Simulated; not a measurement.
## The substitutional impurity I_C in SiC (P6_3mc) at charge −1

How does the lattice of SiC (P6_3mc) respond to I_C at charge −1, and which states lie at the filling edge? The model is a cell of 108 host atoms with 1 C taken out and 1 I put in.

Method: plane-wave PAW DFT, r2SCAN; relaxation and single points of a defect supercell at fixed charge in a uniform background.

## Step 1: The structure

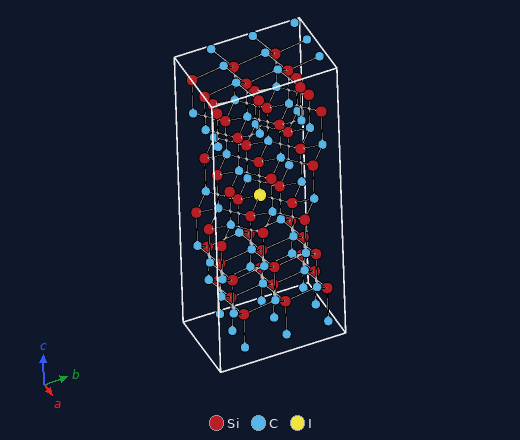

The starting structure, seen slightly off an axis (silicon red, carbon blue, iodine yellow). Bonds to atoms that aren't drawn are left out. Some periodic images of atoms are drawn too.

The cell holds 108 atoms: 54 Si, 53 C and 1 I. Cell: a = 9.236 Å, b = 9.236 Å, c = 15.108 Å, α = 90.0°, β = 90.0°, γ = 120.0°. It derives from SiC (space group P6_3mc). Nearest the centre at fractional (0.556, 0.444, 0.542): I59 at 0.00 Å, Si89 at 1.89 Å, Si53 at 1.89 Å, Si101 at 1.89 Å, Si51 at 1.89 Å, C23 at 3.08 Å, C47 at 3.08 Å, C11 at 3.08 Å. The cell carries charge −1.

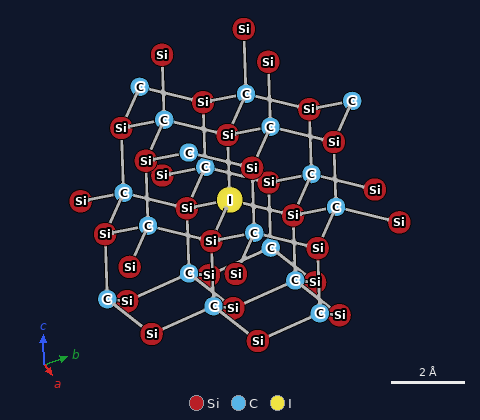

The atoms within 5 Å of the centre.

Screening for the image-charge correction: ε∞ = (7.09, 7.09, 7.35), ε0 = (10.43, 10.43, 10.95), computed on the host (DFPT, PBEsol, on the r2SCAN cell), and a cell off the functional's own equilibrium shifts the ionic part.

The cell's shortest repeat is 9.2 Å.

The run is spin-polarised, with the moment locked to 2 μB.

## Step 2: Relaxing the atoms, r2SCAN

Each atom starts 0.05 Å or so off its site in a random direction: a symmetric start keeps its symmetry, and would miss off-centre moves and Jahn–Teller distortions. Forces are taken at one point at (¼, ¼, ¼). The cell holds 1 electron more than the neutral one, with a uniform background that keeps it neutral on the whole. The moment is locked at 2 μB to get this spin state; other moments, where tried, are runs of their own.

qm1_M2.relax/input.yaml reads:

```yaml
crystal:
  lattice:
    - [9.23599493, 0.0, 0.0]
    - [-4.61799746, 7.99860624, 0.0]
    - [0.0, 0.0, 15.1078644]
  atoms:
    - { symbol: Si, position: [0.11111111, 0.22222222, 0.8329854] }
    - { symbol: Si, position: [0.22222222, 0.11111111, 0.3329854] }
    - { symbol: Si, position: [0.22222222, 0.11111111, 0.66650102] }
[... 1 atom line left out ...]
    - { symbol: Si, position: [0.0, 0.0, 0.49972248] }
[... 3 atom lines left out ...]
    - { symbol: C, position: [0.11111111, 0.22222222, 0.70799668] }
[... 1 atom line left out ...]
    - { symbol: C, position: [0.22222222, 0.11111111, 0.54152848] }
[... 2 atom lines left out ...]
    - { symbol: Si, position: [0.22222222, 0.44444444, 0.3329854] }
    - { symbol: Si, position: [0.22222222, 0.44444444, 0.66650102] }
[... 1 atom line left out ...]
    - { symbol: Si, position: [0.0, 0.33333333, 0.49972248] }
[... 5 atom lines left out ...]
    - { symbol: C, position: [0.22222222, 0.44444444, 0.54152848] }
[... 5 atom lines left out ...]
    - { symbol: Si, position: [0.0, 0.66666667, 0.49972248] }
[... 2 atom lines left out ...]
    - { symbol: C, position: [0.0, 0.66666667, 0.37436694] }
[... 4 atom lines left out ...]
    - { symbol: Si, position: [0.44444444, 0.22222222, 0.8329854] }
    - { symbol: Si, position: [0.55555556, 0.11111111, 0.3329854] }
    - { symbol: Si, position: [0.55555556, 0.11111111, 0.66650102] }
[... 1 atom line left out ...]
    - { symbol: Si, position: [0.33333333, 0.0, 0.49972248] }
[... 2 atom lines left out ...]
    - { symbol: C, position: [0.33333333, 0.0, 0.37436694] }
    - { symbol: C, position: [0.44444444, 0.22222222, 0.70799668] }
[... 1 atom line left out ...]
    - { symbol: C, position: [0.55555556, 0.11111111, 0.54152848] }
[... 1 atom line left out ...]
    - { symbol: Si, position: [0.44444444, 0.55555556, 0.8329854] }
    - { symbol: Si, position: [0.55555556, 0.44444444, 0.3329854] }
    - { symbol: Si, position: [0.55555556, 0.44444444, 0.66650102] }
[... 1 atom line left out ...]
    - { symbol: Si, position: [0.33333333, 0.33333333, 0.49972248] }
[... 2 atom lines left out ...]
    - { symbol: C, position: [0.33333333, 0.33333333, 0.37436694] }
    - { symbol: C, position: [0.44444444, 0.55555556, 0.70799668] }
[... 1 atom line left out ...]
    - { symbol: I, position: [0.55555556, 0.44444444, 0.54152848] }
[... 2 atom lines left out ...]
    - { symbol: Si, position: [0.55555556, 0.77777778, 0.3329854] }
    - { symbol: Si, position: [0.55555556, 0.77777778, 0.66650102] }
[... 1 atom line left out ...]
    - { symbol: Si, position: [0.33333333, 0.66666667, 0.49972248] }
[... 2 atom lines left out ...]
    - { symbol: C, position: [0.33333333, 0.66666667, 0.37436694] }
[... 2 atom lines left out ...]
    - { symbol: C, position: [0.55555556, 0.77777778, 0.54152848] }
[... 5 atom lines left out ...]
    - { symbol: Si, position: [0.66666667, 0.0, 0.49972248] }
[... 3 atom lines left out ...]
    - { symbol: C, position: [0.77777778, 0.22222222, 0.70799668] }
[... 3 atom lines left out ...]
    - { symbol: Si, position: [0.77777778, 0.55555556, 0.8329854] }
    - { symbol: Si, position: [0.88888889, 0.44444444, 0.3329854] }
    - { symbol: Si, position: [0.88888889, 0.44444444, 0.66650102] }
[... 1 atom line left out ...]
    - { symbol: Si, position: [0.66666667, 0.33333333, 0.49972248] }
[... 2 atom lines left out ...]
    - { symbol: C, position: [0.66666667, 0.33333333, 0.37436694] }
    - { symbol: C, position: [0.77777778, 0.55555556, 0.70799668] }
[... 1 atom line left out ...]
    - { symbol: C, position: [0.88888889, 0.44444444, 0.54152848] }
[... 2 atom lines left out ...]
    - { symbol: Si, position: [0.88888889, 0.77777778, 0.3329854] }
    - { symbol: Si, position: [0.88888889, 0.77777778, 0.66650102] }
[... 1 atom line left out ...]
    - { symbol: Si, position: [0.66666667, 0.66666667, 0.49972248] }
[... 2 atom lines left out ...]
    - { symbol: C, position: [0.66666667, 0.66666667, 0.37436694] }
    - { symbol: C, position: [0.77777778, 0.88888889, 0.70799668] }
[... 1 atom line left out ...]
    - { symbol: C, position: [0.88888889, 0.77777778, 0.54152848] }
    - { symbol: C, position: [0.77777778, 0.88888889, 0.04152848] }
  host:
    repeats: [3, 3, 1]
    atoms:
      - { symbol: Si, position: [0.33333333, 0.66666667, 0.8329854] }
      - { symbol: Si, position: [0.66666667, 0.33333333, 0.3329854] }
      # ... 10 more atoms of the perfect host
total_charge: -1
basis:
  ecutwfc: 500
  xc_grid: 2
hamiltonian:
  xc: r2scan
  pseudopotentials: { kind: paw, paw: { folder: soft_1 } }
kpoints:
  mp_grid: { grid: [1, 1, 1], shift: [0.25, 0.25, 0.25] }
magnetization:
  spin_polarized: true
  initial_magnetization: 2
  spin_locking: { lock_magnetization: hard }
scf:
  occupations: { method: fixed }
  max_iter: 60
output:
  forces: true
  charged_corrections:
    epsilon: [7.09, 7.09, 7.35]
    static_epsilon: [10.43, 10.43, 10.95]
    defect_position: [0.555556, 0.444444, 0.541528]
relax:
  f_tol: 0.02
  max_steps: 80
  random_displacement: { amplitude: 0.05, seed: 9515 }
checkpoint:
  write: "../qm1_M2.relax.run"
  compress: false
  write_wavefunctions: true
  write_every: 100000
```

Launch:

```sh
dft run input.yaml --threads 4 --pin off --max-ram 15073MiB --backend cpu --events-out ev --progress --plain --runs-dir out
```

Numbers of over 12 decimals in the logs are rounded to 6 here.

The log of the run:

```text
[... repeated set-up lines and file paths are left out, and long positions are rounded to six places ...]
Warning: This run holds its total moment fixed (magnetization.spin_locking.lock_magnetization: hard) and mixes its density by anderson or broyden (scf.mixing.algorithm, typed or taken by auto). [...]
Engine: dft, x86_64-unknown-linux-gnu
Pseudopotentials: kind: paw
Pseudopotential: Si, paw, valence charge 4, recommended cutoff 500 eV (meta_gga), soft_1/Si.paw
Pseudopotential: C, paw, valence charge 4, recommended cutoff 500 eV (meta_gga), soft_1/C.paw
Pseudopotential: I, paw, valence charge 17, recommended cutoff 500 eV (meta_gga), soft_1/I.paw
Functional definition: r2SCAN
  parameter k0 = 0.174
  parameter k1 = 0.065
  parameter a1 = 4.9479
  exchange = r2scan_x(k0 = k0, k1 = k1, a1 = a1)
  correlation = r2scan_c
Crystal: 108 atoms, lattice volume = 1116.095 Å³
Basis set: ecut = 500 eV, 28399 PW (Γ), exchange–correlation on 144×144×240 points (8 copies of the dense FFT grid, shifted against one another)
Bands: 332, of which v1, the nominal top of the filled ones, is band 223 counted from 1 (222 counted from 0)
Symmetry: 1 space group operations
k-points: 1
Non-local potential: Si, projectors of the file, l = 0: 2, l = 1: 2, l = 2: 1
Non-local potential: C, projectors of the file, l = 0: 2, l = 1: 2, l = 2: 1
Non-local potential: I, projectors of the file, l = 0: 2, l = 1: 2, l = 2: 2, l = 3: 1
PAW form: soft (Blöchl's): semilocal exchange-correlation on the pseudo side does not see the compensation charge
PAW frozen core: Si, regenerated for the run's functional (the file was generated under x = pbe(κ = 0.804, μ = 0.219515), c = pbe(β = 0.066725))
PAW frozen core: C, regenerated for the run's functional (the file was generated under x = pbe(κ = 0.804, μ = 0.219515), c = pbe(β = 0.066725))
PAW frozen core: I, regenerated for the run's functional (the file was generated under x = pbe(κ = 0.804, μ = 0.219515), c = pbe(β = 0.066725))
PAW one-centre angular grid: Si, 302 points (default); XC on 160 Gauss nodes
PAW one-centre angular grid: C, 302 points (default); XC on 219 of its mesh's 2255 points in the sphere
PAW one-centre angular grid: I, 590 points (default); XC on 160 Gauss nodes
Initial density: superposition of atomic densities (chi_scale 0.1, normalization cell, long waves kept (reshape's long-wave potential 0.41 eV rms))
Starting moments: Σ|m| = 2 μB on 108 of 108 sites
Initial wavefunctions: pseudopotential atomic-orbital guess
Functional: x = r2scan, c = r2scan; τ floored in thin density (d = 2e-4 eV/Å³)
SCF iter   1: F=—  HF=-55444.859218 eV  |F-HF|=—  |Δ(HF+E_count)|=         —  Δρ=7.24e-2 (↑7.14e-2 ↓7.24e-2)  dr2=3.43e2  dr2_τ=7.44e0  dr2_m=1.27e-2  M=2.000 μB ∫|m|=2.001 μB  β_m=1.20  ethr=3.10e-3  ⟨swp⟩=5.5  Hψ=2263  notcnv=0  defer=210
preconditioner: auto → Resta (q_TF=auto, 2.342 Å⁻¹)  ε∞=3.8  [insulator: Δε(μ)=0.044 eV  Ē_g=13.780 eV  n_scr=244 (ndim 8)  ℏωp=23.2 eV  f_vac=0.000  ε∞_Penn≈3.8]
spin=Collinear: Resta preconditioning applied to the charge; magnetization (m = ρ↑ − ρ↓) channel mixes plain (no charge-response kernel on spin).
SCF iter   2: F=—  HF=-55381.798349 eV  |F-HF|=—  |Δ(HF+E_count)|=    6.31e1  Δρ=4.20e-2 (↑4.19e-2 ↓4.20e-2)  dr2=9.98e1  dr2_τ=3.89e-1  dr2_m=2.72e-2  M=2.000 μB ∫|m|=2.076 μB  β_m=1.20  ethr=3.10e-3  ⟨swp⟩=5.0  Hψ=1153  notcnv=0  defer=212  κ⁻¹=1.0e0(r=1)
SCF iter   3: F=—  HF=-55363.483709 eV  |F-HF|=—  |Δ(HF+E_count)|=    1.83e1  Δρ=1.80e-2 (↑1.80e-2 ↓1.79e-2)  dr2=1.25e1  dr2_τ=3.97e-2  dr2_m=7.77e-3  M=2.000 μB ∫|m|=2.305 μB  β_m=1.20  ethr=3.10e-3  ⟨swp⟩=6.5  Hψ=1170  notcnv=0  defer=212  κ⁻¹=9.1e-2(r=2)
SCF iter   4: F=—  HF=-55363.961306 eV  |F-HF|=—  |Δ(HF+E_count)|=   4.78e-1  Δρ=1.08e-2 (↑1.08e-2 ↓1.08e-2)  dr2=3.31e0  dr2_τ=1.50e-2  dr2_m=1.03e-3  M=2.000 μB ∫|m|=2.202 μB  β_m=1.20  ethr=2.81e-3  ⟨swp⟩=3.5  Hψ=1130  notcnv=0  defer=213  κ⁻¹=6.8e-3(r=3)
SCF iter   5: F=—  HF=-55364.471707 eV  |F-HF|=—  |Δ(HF+E_count)|=   5.10e-1  Δρ=3.92e-3 (↑3.92e-3 ↓3.88e-3)  dr2=5.69e-1  dr2_τ=2.91e-3  dr2_m=2.40e-3  M=2.000 μB ∫|m|=2.176 μB  β_m=1.20  ethr=7.43e-4  ⟨swp⟩=5.0  Hψ=920  notcnv=0  defer=213  κ⁻¹=6.5e-4(r=4)
SCF iter   6: F=—  HF=-55364.532855 eV  |F-HF|=—  |Δ(HF+E_count)|=   6.11e-2  Δρ=1.61e-3 (↑1.61e-3 ↓1.58e-3)  dr2=8.31e-2  dr2_τ=6.75e-4  dr2_m=2.36e-3  M=2.000 μB ∫|m|=2.227 μB  β_m=1.20  ethr=1.28e-4  ⟨swp⟩=6.5  Hψ=1143  notcnv=0  defer=214  κ⁻¹=3.0e-4(r=5)
SCF iter   7: F=—  HF=-55364.547456 eV  |F-HF|=—  |Δ(HF+E_count)|=   1.46e-2  Δρ=5.42e-4 (↑5.30e-4 ↓5.42e-4)  dr2=1.01e-2  dr2_τ=6.03e-5  dr2_m=1.13e-4  M=2.000 μB ∫|m|=2.185 μB  β_m=1.20  ethr=1.86e-5  ⟨swp⟩=5.5  Hψ=907  notcnv=0  defer=214  κ⁻¹=4.6e-5(r=6)
SCF iter   8: F=—  HF=-55364.548762 eV  |F-HF|=—  |Δ(HF+E_count)|=   1.31e-3  Δρ=3.62e-4 (↑3.62e-4 ↓3.61e-4)  dr2=3.51e-3  dr2_τ=2.46e-5  dr2_m=1.68e-5  M=2.000 μB ∫|m|=2.178 μB  β_m=1.20  ethr=2.27e-6  ⟨swp⟩=5.0  Hψ=911  notcnv=0  defer=214  κ⁻¹=1.1e-5(r=7)
SCF iter   9: F=—  HF=-55364.549265 eV  |F-HF|=—  |Δ(HF+E_count)|=   5.03e-4  Δρ=1.40e-4 (↑1.39e-4 ↓1.40e-4)  dr2=6.98e-4  dr2_τ=3.28e-6  dr2_m=4.64e-6  M=2.000 μB ∫|m|=2.182 μB  β_m=1.20  ethr=7.86e-7  ⟨swp⟩=3.0  Hψ=1115  notcnv=0  defer=214  κ⁻¹=1.2e-6(r=8)
[...]
relax step  16: F+E_penalty+E_count = -55389.05657420 eV  Δ(F+E_penalty+E_count) = -1.721e-4 eV  max|allowed force component| = 9.081e-3 eV/Å  Δτ_max = 0.0057 Å  (8 SCF iters, accepted)
NSCF: frozen V_eff on 1 k-points
the band table was solved once a step of the walk had ended and its energy, with any forces and stress, was formed, with the checks that follow a solve (3450 applications of the Hamiltonian). They found nothing against the state; [...]
iter 1 solved again at ethr=3.73e-12 eV; its pass at ethr=3.10e-3 eV (dr2=1.66e-8 eV) is discarded
SCF iter   1: F=—  HF=-55389.056574 eV  |F-HF|=—  |Δ(HF+E_count)|=         —  Δρ=7.18e-7 (↑7.04e-7 ↓7.18e-7)  dr2=1.67e-8  dr2_τ=7.28e-11  dr2_m=3.81e-10  M=2.000 μB ∫|m|=3.004 μB  β_m=1.20  ethr=3.73e-12  ⟨swp⟩=1.0  Hψ=1844  notcnv=0
SCF iter   2: F=-55389.056574 eV  HF=-55389.056574 eV  |F-HF|=2.16e-9  |Δ(HF+E_count)|=   3.08e-9  Δρ=5.17e-7 (↑5.17e-7 ↓5.11e-7)  dr2=8.82e-9  dr2_τ=3.45e-11  dr2_m=4.21e-11  M=2.000 μB ∫|m|=3.004 μB  ethr=3.73e-12  ⟨swp⟩=3.0  Hψ=1121  notcnv=0
SCF 17 converged in 2 iterations: F = -55389.056574 eV  dr2 = 8.82e-9
NSCF: frozen V_eff on 1 k-points
the band table was solved once a step of the walk had ended and its energy, with any forces and stress, was formed, with the checks that follow a solve (2155 applications of the Hamiltonian). They found nothing against the state; [...]
SCF converged after 2 iterations
Stability not checked: this state was not tested for a lower state beside it, because the mixer in use, unlike msr1, does not test its closes by its own steps (another_mixer; see scf.mixing.algorithm and scf.lower_state_search)
Magnetization: 2.0000 μB (224.0000 up, 222.0000 down)
Absolute magnetization: 3.0119 μB (∫|ρ↑−ρ↓|, with the PAW one-centre terms)
Spin contamination: 0.3442 ħ² per cell (⟨S²⟩ above its minimum at these occupations)
Per-site moments (μB) at R_I (Å): [(0.00043343, 0.774394), (0.00465047, 0.766607), (0.00226033, 0.773901), [... 105 left out ...]
Free energy (F): -55389.056574 eV
Harris-Foulkes:  -55389.056574 eV  (|F-HF|=2.16e-9)
Internal energy: -55389.056574 eV  (E = F + TS)
E sigma→0 (E₀):  -55389.056574 eV
Fermi energy:    12.478606 (↑ 12.478606, ↓ 11.629476) eV
--- Per-component energies (eV) ---
  E_band       = 1129.523758
  E_kinetic    = 7341.930177
  E_local      = -7260.471041  (includes V_loc(G=0)·N_el)
  E_nonlocal   = 2483.527409
  E_hartree    = 2779.285738
  E_xc         = -5557.976710
  E_vxc        = -6454.527716  (∫ρ·V_xc dr)
  E_paw        = -38181.397423  (= ΣΔE_a)
  E_vpaw       = -841.351418  (= ΣTr[D̂ρ^β])
  E_aug_tail   = 0.000158  (compensation charges beyond the density's cutoff)
  E_vtau       = 301.844497  (kinetic-family band-sum trace: ∫τ·v_τ [+ j·A + Jᵃ·Aᵃ] dr)
  E_ewald      = -16988.587570
  E_core_change = -5.367313  (= ΣΔE_core)
  E_smearing   = -0.000000  (= −TS)
  E_closure    = 0.000000  (closes the sum)
  E_deformation_potential = -18.384194  (in the stress; not in F)
  Σ components = -55389.056574   (vs F -55389.056574, Δ=0.00e0)
--- Forces (eV/Å), atoms counted from 1 ---
  atom   1  Si     0.00105181    -0.00104000    -0.00039567
  atom   2  Si     0.00001623     0.00048425    -0.00200331
  [... 8 atoms left out ...]
  atom  11  C      0.00261198     0.00206473    -0.00134900
  [... 11 atoms left out ...]
  atom  23  C      0.00155981     0.00054624    -0.00048628
  [... 23 atoms left out ...]
  atom  47  C     -0.00137332     0.00146111    -0.00169443
  [... 3 atoms left out ...]
  atom  51  Si     0.00273281    -0.00000683     0.00242868
  [... 1 atom left out ...]
  atom  53  Si     0.00489525     0.00211245     0.00117421
  [... 5 atoms left out ...]
  atom  59  I     -0.00106645    -0.00258322    -0.00928244
  [... 11 atoms left out ...]
  atom  71  C      0.00093946     0.00082490    -0.00043282
  [... 17 atoms left out ...]
  atom  89  Si     0.00253695     0.00098604     0.00481106
  [... 11 atoms left out ...]
  atom 101  Si     0.00355019     0.00007810     0.00270191
  [... 5 atoms left out ...]
  atom 107  C     -0.00099959    -0.00080224     0.00006526
  [... 1 atom left out ...]
  max |Σ_I F_I| component: 1.96e-2 eV/Å
--- Charged-cell corrections in eV (Makov–Payne, q = -1.000 e, ε = [10.430, 10.430, 10.950]) ---
  F (periodic)     = -55389.056574  (uncorrected; the corrections below are reported, never added to it)
  E_corr1          = +0.166523  (monopole, q²α_M/2ε̄L, of the cell on which ε is isotropic)
  F Makov-Payne    = -55388.890051  (F + E_corr1; no measured alignment; for a localised charge, not one spread in a band: unchecked)
  no potential alignment in this run, which stands beside a crystal: run the host's input off dft write-host-input, and read the two finished runs by dft place-levels (neither reads a slab, a wire or a sheet, whose cell leaves a vacuum)
--- Band table (eV) ---
  k-point 0 ↑: bands = ["-37.1993", "-37.1840", "-37.1577", "-37.1382", [... 324 left out ...] "18.4235", "18.4553", "18.4756", "18.5141"]
  k-point 0 ↓: bands = ["-37.1957", "-37.1813", "-37.1502", "-37.1307", [... 324 left out ...] "18.4573", "18.4863", "18.5043", "18.5472"]
--- Relaxed structure (16 steps of the walk, 15 accepted, 0 SCFs on fresh bases) ---
  F+E_penalty+E_count = -55389.05657420 eV   max|allowed force component| = 9.081e-3 eV/Å
  atoms:
    - { symbol: Si, position: [0.113343, 0.222590, 0.833906] }
    - { symbol: Si, position: [0.218773, 0.108703, 0.328946] }
    [... 8 atoms left out ...]
    - { symbol: C, position: [0.218306, 0.104141, 0.543890] }
    [... 11 atoms left out ...]
    - { symbol: C, position: [0.217276, 0.447980, 0.543285] }
    [... 23 atoms left out ...]
    - { symbol: C, position: [0.549716, 0.104706, 0.544072] }
    [... 3 atoms left out ...]
    - { symbol: Si, position: [0.556753, 0.445175, 0.707968] }
    [... 1 atom left out ...]
    - { symbol: Si, position: [0.254980, 0.295594, 0.485331] }
    [... 5 atoms left out ...]
    - { symbol: I, position: [0.548230, 0.436012, 0.543346] }
    [... 11 atoms left out ...]
    - { symbol: C, position: [0.554945, 0.783055, 0.541632] }
    [... 17 atoms left out ...]
    - { symbol: Si, position: [0.703616, 0.296502, 0.485478] }
    [... 11 atoms left out ...]
    - { symbol: Si, position: [0.692504, 0.719295, 0.489726] }
    [... 5 atoms left out ...]
    - { symbol: C, position: [0.894264, 0.783116, 0.542247] }
    [... 1 atom left out ...]
```

Wall time 8 min (4 threads of Intel Xeon 6975P-C (Granite Rapids), shared host); peak memory 5.5 GiB.

The steps of the relaxation:

```
step  energy less that of the first step (eV)  largest force component (eV/Å)
   1                                   0.0000                         28.2052
   2                                 -13.9656                         11.7957
   3                                 -21.6660                          5.1242
   4                                 -24.0502                          1.3021
   5                                 -24.4152                          0.4587
   6                                 -24.4325                          0.5035
   7                                 -24.4684                          0.1245
   8                                 -24.4728                          0.1216
   9                                 -24.4805                          0.1651
  10                                 -24.4866                          0.2177
  11                                 -24.4986                          0.1241
  12                                 -24.4151                          0.4958
  13                                 -24.5048                          0.1515
  14                                 -24.5064                          0.1206
  15                                 -24.5069                          0.0235
  16                                 -24.5071                          0.0091
```

Relaxation step 12 was tried and not accepted.

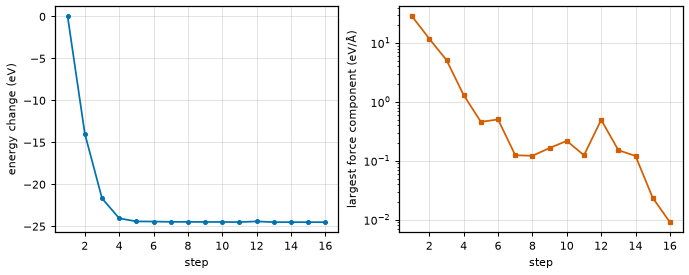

Energy and largest force along the relaxation.

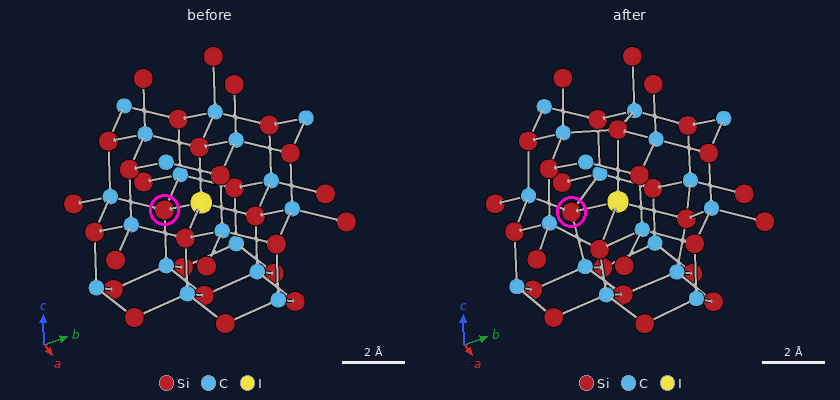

Before and after: the atoms that start within 5 Å of the centre. Si53, which moves most, is ringed if it is among them.

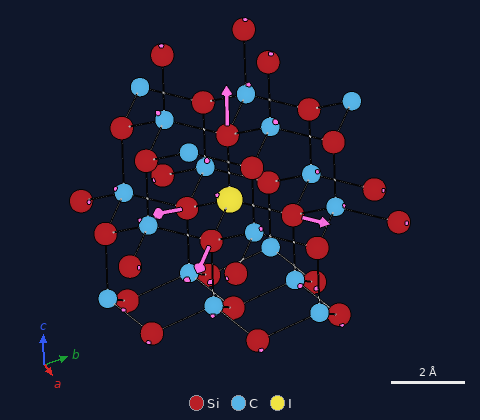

Displacements in the relaxation from the typed sites near the centre, exaggerated, the mean shift taken out; the longest in the cell stands for 0.66 Å.

The atoms that moved most (Å, from the sites as typed, ahead of the random displacement, the mean shift of all atoms taken out):

```
 atom      dx      dy      dz  length
 Si53  -0.548  -0.304  -0.219   0.663
 Si89   0.513  -0.296  -0.216   0.631
 Si51   0.010   0.004   0.625   0.625
Si101  -0.003   0.419  -0.152   0.446
  C56  -0.054  -0.010  -0.081   0.098
  C93   0.058   0.035   0.060   0.091
  C45   0.006  -0.056   0.069   0.089
  C57  -0.040   0.031   0.062   0.080
```

The largest force component ends at 0.0091 eV/Å, within the tolerance of 0.02 eV/Å. The energy fell by 24.51 eV, counted from the randomly displaced start.

Neighbours of I59 at the end:

```
 atom  distance (Å)
Si101         2.406
 Si51         2.488
 Si53         2.505
 Si89         2.517
  C11         3.056
  C47         3.067
  C45         3.107
  C23         3.113
  C95         3.140
  C57         3.145
  C92         3.171
```

Among the atoms that came to bonding distance: Si89–Si17 2.57 Å (from 3.08); Si89–Si77 2.55 Å (from 3.08); Si53–Si5 2.54 Å (from 3.08).

(Part 1 of 2 ends here.)

[Logs are printed without paths, hosts, clocks, repeated set-up lines and the standing remarks that a program may print on its own settings, such as how far it seeks lower states.]

[Hosts, paths, dates, database ids (printed as entryN), source tags and the programs' standing remarks are cut or masked in the printed files.]

[A defect's name tells the site on which it was built; relaxed atoms can leave that site.]

[For some hosts the program warned that the k-mesh of the response run may be too coarse for force constants and the static dielectric constant; such warnings are not shown here.]
